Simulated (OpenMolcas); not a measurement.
# Fe²⁺ among point charges: CASSCF levels and susceptibility, part 2 of 2

How does a field of 6 point charges split the states of Fe²⁺, and what χT follows?

OpenMolcas 26.06; ANO-RCC-VDZP, DKH2, active space 6 electrons in 5 orbitals (3d), orbitals: per spin and parity. Surroundings: 6 point charges of -1.5 e arranged as a tetragonal octahedron (D4h), 1.78 Å from the ion, with the axial distance 1.851 Å. The active orbitals were held to one l. Earlier steps stand in the parts before.

## 6. RASSI: spin-orbit coupling between the states

Contents of a.inp:

```
&RASSI
NrOfJobIphs=3 5 45 50
1 2 3 4 5
1 2 3 4 5 6 7 8 9 10 11 12 13 14 15 16 17 18 19 20 21 22 23 24 25 26 27
28 29 30 31 32 33 34 35 36 37 38 39 40 41 42 43 44 45
1 2 3 4 5 6 7 8 9 10 11 12 13 14 15 16 17 18 19 20 21 22 23 24 25 26 27
28 29 30 31 32 33 34 35 36 37 38 39 40 41 42 43 44 45 46 47 48 49 50
IphNames
JOB001
JOB002
JOB003
EJob
SpinOrbit
DIPRint=1.0
SOCoupling=1000.0
Subsets=2
Property=9
'ANGMOM' 1 'ANGMOM' 2 'ANGMOM' 3 'MLTPL  1' 1 'MLTPL  1' 2 'MLTPL  1' 3
'AMFI' 1 'AMFI' 2 'AMFI' 3
SOProperty=3
'ANGMOM' 1 'ANGMOM' 2 'ANGMOM' 3
```

What it wrote:

```text
SPIN-FREE ENERGIES:
  (Shifted by EMIN (a.u.) =      -1275.8318948555)

 SF State       Relative EMIN(au)   Rel lowest level(eV)    D:o, cm**(-1)      L_eff

     1             0.0000000000        0.0000000000              0.0000         2.0
     2             0.0000000000        0.0000000000              0.0000         2.0
     3             0.0043512919        0.1184046857            954.9982         2.0
     4             0.0324692375        0.8835329640           7126.1739         2.0
     5             0.0410621835        1.1173589362           9012.1076         2.0
     6             0.0846718694        2.3040389424          18583.3273         4.1
     7             0.0846718694        2.3040389424          18583.3273         4.1
     8             0.0867375698        2.3602495131          19036.6962         4.1
     9             0.0960852900        2.6146139401          21088.2836         4.5
    10             0.0985683950        2.6821826690          21633.2622         4.6
    11             0.0985683950        2.6821826690          21633.2622         4.6
    12             0.1071385874        2.9153894831          23514.2020         4.4
    13             0.1071385874        2.9153894831          23514.2020         4.4
    14             0.1073315865        2.9206412569          23556.5604         4.4
    51             0.1124840746        3.0608475994          24687.4008         4.9
    15             0.1167061537        3.1757362253          25614.0401         4.6
    16             0.1200517607        3.2667748286          26348.3159         4.7
    18             0.1209900472        3.2923069075          26554.2460         3.8
    17             0.1209900472        3.2923069075          26554.2460         3.8
    19             0.1218897897        3.3167901479          26751.7167         4.2
    20             0.1221376854        3.3235357320          26806.1235         2.8
    22             0.1253217472        3.4101784684          27504.9443         3.1
    21             0.1253217472        3.4101784684          27504.9443         3.1
    52             0.1309083087        3.5621965504          28731.0528         5.3
    53             0.1309083087        3.5621965504          28731.0528         5.3
    54             0.1323709865        3.6019980426          29052.0735         5.4
    23             0.1380537270        3.7566332885          30299.2908         3.0
    24             0.1391438682        3.7862975418          30538.5492         3.3
    25             0.1391438682        3.7862975418          30538.5492         3.3
    26             0.1396346446        3.7996522480          30646.2622         3.3
    27             0.1407230946        3.8292704805          30885.1493         4.1
    28             0.1407230946        3.8292704805          30885.1493         4.1
    29             0.1457751501        3.9667439131          31993.9473         4.2
    30             0.1460219776        3.9734604339          32048.1197         4.2
    55             0.1500160955        4.0821459179          32924.7273         5.9
    56             0.1500160955        4.0821459179          32924.7273         5.9
    31             0.1508090161        4.1037223856          33098.7532         4.3
    57             0.1509977961        4.1088593526          33140.1856         5.9
    58             0.1576423678        4.2896673577          34598.5006         4.7
    32             0.1585521221        4.3144230341          34798.1685         4.0
Eigenvalues of complex Hamiltonian:
   -----------------------------------
  (Shifted by EMIN (a.u.) =      -1275.8318948555)

 SO State       Relative EMIN(au)   Rel lowest level(eV)    D:o, cm**(-1)     J-value

     1            -0.0011315736        0.0000000000              0.0000         2.4
     2            -0.0011315736        0.0000000000              0.0000         2.4
     3            -0.0008775357        0.0069127221             55.7549         3.0
     4            -0.0006631599        0.0127461838            102.8049         2.8
     5            -0.0003310689        0.0217828413            175.6905         3.1
     6            -0.0003310689        0.0217828413            175.6905         3.1
     7             0.0000785710        0.0329297118            265.5960         3.0
     8             0.0002782537        0.0383633552            309.4213         2.8
     9             0.0007890477        0.0522627655            421.5276         2.3
    10             0.0007890477        0.0522627655            421.5276         2.3
    11             0.0041953800        0.1449537893           1169.1312         1.4
    12             0.0041995275        0.1450666488           1170.0414         1.4
    13             0.0044425103        0.1516785473           1223.3700         1.9
    14             0.0044425103        0.1516785473           1223.3700         1.9
    15             0.0045207843        0.1538084919           1240.5491         2.0
    16             0.0324120895        0.9127695724           7361.9831         2.3
    17             0.0324121708        0.9127717833           7362.0009         2.3
    18             0.0324474299        0.9137312333           7369.7394         2.7
    19             0.0324474299        0.9137312333           7369.7394         2.7
    20             0.0324590685        0.9140479358           7372.2938         2.8
    21             0.0409920907        1.1462432983           9245.0757         2.3
    22             0.0410027003        1.1465319992           9247.4042         2.1
    23             0.0410027003        1.1465319992           9247.4042         2.1
    24             0.0410343592        1.1473934833           9254.3526         1.5
    25             0.0410344094        1.1473948497           9254.3636         1.5
    26             0.0835312440        2.3037926293          18581.3407         2.7
    27             0.0836710522        2.3075970036          18612.0250         2.6
    28             0.0843676317        2.3265518982          18764.9066         3.2
    29             0.0843676317        2.3265518982          18764.9066         3.2
    30             0.0846947684        2.3354537414          18836.7048         3.3
    31             0.0855379229        2.3583971448          19021.7558         2.8
    32             0.0864559089        2.3833768158          19223.2304         4.1
    33             0.0868245292        2.3934074840          19304.1332         4.1
    34             0.0868245292        2.3934074840          19304.1332         4.1
    35             0.0958533868        2.6390952170          21285.7384         4.2
    36             0.0958533868        2.6390952170          21285.7384         4.2
    37             0.0959775881        2.6424749054          21312.9975         4.4
    38             0.0982611019        2.7046124821          21814.1708         3.6
    39             0.0983428421        2.7068367460          21832.1107         3.9
    40             0.0983428421        2.7068367460          21832.1107         3.9
    41             0.0984122537        2.7087255328          21847.3448         3.8
Weights of the five most important spin-orbit-free states for each spin-orbit state.

 SO State  Total energy (au)           Spin-free states, spin, and weights
 -------------------------------------------------------------------------------------------------------
    1        -0.001132       1 2.0  0.4919    2 2.0  0.4869    3 2.0  0.0202    5 2.0  0.0003   23 1.0  0.0003
    2        -0.001132       2 2.0  0.4919    1 2.0  0.4869    3 2.0  0.0202    5 2.0  0.0003   23 1.0  0.0003
    3        -0.000878       2 2.0  0.4753    1 2.0  0.4753    3 2.0  0.0472    4 2.0  0.0013   23 1.0  0.0003
    4        -0.000663       1 2.0  0.4984    2 2.0  0.4984    4 2.0  0.0013    5 2.0  0.0009    6 1.0  0.0002
    5        -0.000331       2 2.0  0.8101    1 2.0  0.1648    3 2.0  0.0215    4 2.0  0.0022    5 2.0  0.0003
    6        -0.000331       1 2.0  0.8101    2 2.0  0.1648    3 2.0  0.0215    4 2.0  0.0022    5 2.0  0.0003
    7         0.000079       1 2.0  0.4866    2 2.0  0.4866    3 2.0  0.0215    4 2.0  0.0040    8 1.0  0.0005
    8         0.000278       2 2.0  0.4879    1 2.0  0.4879    3 2.0  0.0235    7 1.0  0.0001    6 1.0  0.0001
    9         0.000789       2 2.0  0.4989    1 2.0  0.4989    4 2.0  0.0012    8 1.0  0.0005    3 2.0  0.0002
   10         0.000789       1 2.0  0.4989    2 2.0  0.4989    4 2.0  0.0012    8 1.0  0.0005    3 2.0  0.0002
   11         0.004195       3 2.0  0.9744    2 2.0  0.0105    1 2.0  0.0105    5 2.0  0.0031    6 1.0  0.0003
   12         0.004200       3 2.0  0.9723    1 2.0  0.0116    2 2.0  0.0116    5 2.0  0.0031    6 1.0  0.0003
```

These steps took 19 s in all on 1 thread of Arm Neoverse V2, shared host.

States without spin-orbit coupling:

```csv
state,degeneracy,E (cm-1),free-ion L (%)
5E,2,0,D (100)
5B2,1,955,D (100)
5A1,1,7126,D (100)
5B1,1,9012,D (100)
3E,2,18583,H (59)
3A2,1,19037,H (59)
3B2,1,21088,H (66)
3E,2,21633,H (77)
3E,2,23514,H (65)
3A2,1,23557,H (68)
1A1,1,24687,G (49)
3B1,1,25614,H (65)
3A1,1,26348,H (77)
3E,2,26554,G (68)
3B2,1,26752,G (67)
3A2,1,26806,P (58)
3E,2,27505,P (44)
1E,2,28731,I (64)
1A2,1,29052,I (66)
3B1,1,30299,F (96)
3E,2,30539,F (68)
3B2,1,30646,F (76)
3E,2,30885,H (40)
3A2,1,31994,H (44)
```

With spin-orbit coupling:

```
E (cm-1)  Degeneracy  Label  2S+1               g
     0.0           2      E     5  0.00 0.00 9.78
    55.8           1     B2     5                
   102.8           1     B1     5                
   175.7           2      E     5  0.00 0.00 1.74
   265.6           1     A1     5                
   309.4           1     A2     5                
   421.5           2      E     5  0.00 0.00 5.98
    1169           1     A1     5                
    1170           1     A2     5                
    1223           2      E     5  0.00 0.00 4.16
    1241           1     B2     5                
    7362           2            5  0.00 0.00 8.00
    7370           2      E     5  0.00 0.00 4.00
    7372           1     A1     5                
    9245           1     B1     5                
    9247           2      E     5  0.00 0.00 3.79
    9254           2            5  0.00 0.00 7.57
   18581           1     B1     3                
   18612           1     B2     3                
   18765           2      E     3  0.00 0.00 3.18
   18837           1     A1     3                
   19022           1     A2     3                
   19223           1     A1     3                
   19304           2      E     3  0.00 0.00 4.03
```

The table of states holds 24 of 76 computed; the rest, higher up, is left out. Principal g values are given for doublets only; a zero marks a field direction without first-order Zeeman splitting.

Powder χT (cm³ K/mol): 3.04 at 2 K, 3.12 at 5 K, 3.25 at 10 K, 3.48 at 20 K, 3.83 at 50 K, 3.98 at 100 K, 3.99 at 150 K, 3.96 at 200 K, 3.92 at 250 K, 3.89 at 300 K.

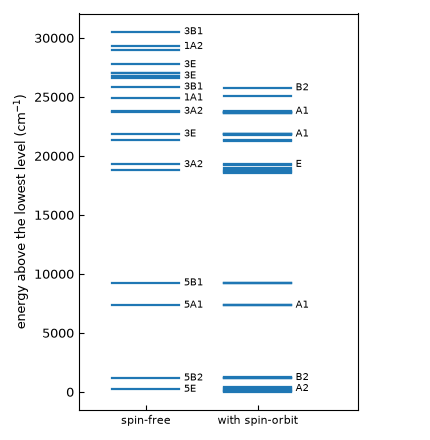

The states in the field without (left) and with (right) spin-orbit coupling.

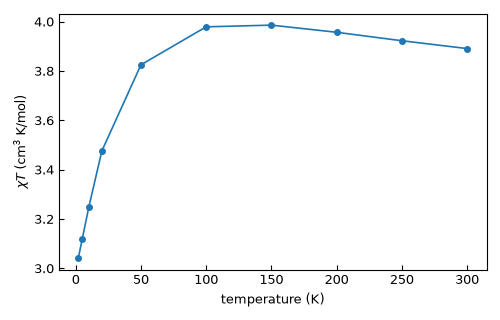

χT against temperature.

## 7. Results

The summary covers parts 1 to 2.

```
                                            quantity                           value
                                              method                          CASSCF
                              spin-free ground state  5E, 2-fold in its orbital part
first state of the same spin within the active space                 5B2 at 955 cm⁻¹
                                        lowest level  2-fold E, g = 0.00, 0.00, 9.78
                                          next level                       55.8 cm⁻¹
                                         χT at 300 K                  3.89 cm³ K/mol
                           effective moment at 300 K                         5.58 μB
```

What this shows: The spin-free ground state (5E) comes to 100 % from free-ion D terms and keeps the highest spin of the shell. χT at 300 K is 3.89, against 3.01 cm³ K/mol for the spin alone, so orbital moment adds to it. An active space of the d shell alone favours high spin; real ions in strong fields can be low spin. The field of point charges can differ much from that of real complexes. With metal d orbitals alone active, the gaps between spin states are rough; where two lie within a few thousand cm-1, their order is open. This is an electrostatic model: the charges have no orbitals.
